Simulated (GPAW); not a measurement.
BaF2 (Fm-3m): how ε∞ follows the gap

The empty bands of BaF2 (Fm-3m) are shifted up rigidly by Δ, and ε∞ is computed for each shift.

The structure is cubic, space group Fm-3m (No. 225). The conventional cell has a = 6.200 Å, b = 6.200 Å, c = 6.200 Å, α = 90.00°, β = 90.00°, γ = 90.00°. Ba on site a has 8 F at 2.68 Å as nearest neighbours. Around F on site c lie 4 Ba at 2.68 Å.

Method: GPAW 26.7.0, LDA, RPA, k-mesh 8×8×8, local fields up to 50 eV, Lorentzian half width 0.15 eV.

Launch of the response step: `OMP_NUM_THREADS=1 python df.py`. The series took 2.9 min in all, its band step included, on 1 thread of Arm Neoverse V1 (shared host).

| Δ (eV) | ε∞ |
| --- | --- |
| 0.00 | ? |
| 0.40 | 2.278 |
| 0.80 | 2.243 |
| 1.20 | 2.209 |
| 1.60 | 2.178 |
| 2.00 | 2.148 |

With one effective transition at E₀ and fixed dipole strength, ε∞ − 1 = A/(E₀ + Δ), so 1/(ε∞ − 1) is linear in Δ.

Working, on the rows shown:

| x = Δ (eV) | y = 1/(ε∞ − 1) |
| --- | --- |
| 0.4 | 0.782473 |
| 0.8 | 0.804505 |
| 1.2 | 0.82713 |
| 1.6 | 0.848896 |
| 2 | 0.87108 |

Means: x̄ = 1.2, ȳ = 0.82682. Σ(x − x̄)(y − ȳ) = 0.08864, Σ(x − x̄)² = 1.6. Slope = 0.08864 / 1.6 = 0.0554; intercept = ȳ − slope · x̄ = 0.76033. Turned back into ε∞, the line misses the rows shown by at most 0.00046.

Fill in the last column of the withheld row.

At x = 0 the line gives y = 0.76033, that is 2.315. The run gave 2.316, so the extrapolation is off by 0.00079, 0.5 % of the range in the table.

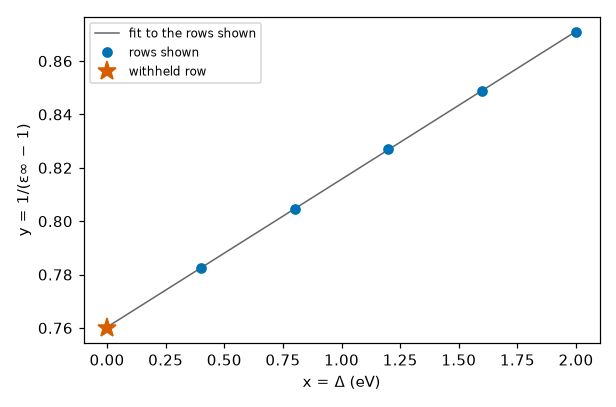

Refitted with all rows, the slope is 0.05556 and the intercept 0.7601. These give E₀ = intercept/slope = 13.7 eV, far above the least direct gap of 6.49 eV: most of the screening comes from transitions well over the edge. Over the first step ε∞ falls by 4 % per eV. Excitons are left out; LDA gaps are as a rule too small. The values come from a sum over the points of one k-mesh and carry its error, which grows as the direct gap shrinks. This version of GPAW has incomplete matrix elements in the optical limit, which can lower ε − 1 by up to a tenth where first-row anions or d states rule. Spin-orbit coupling is left out.
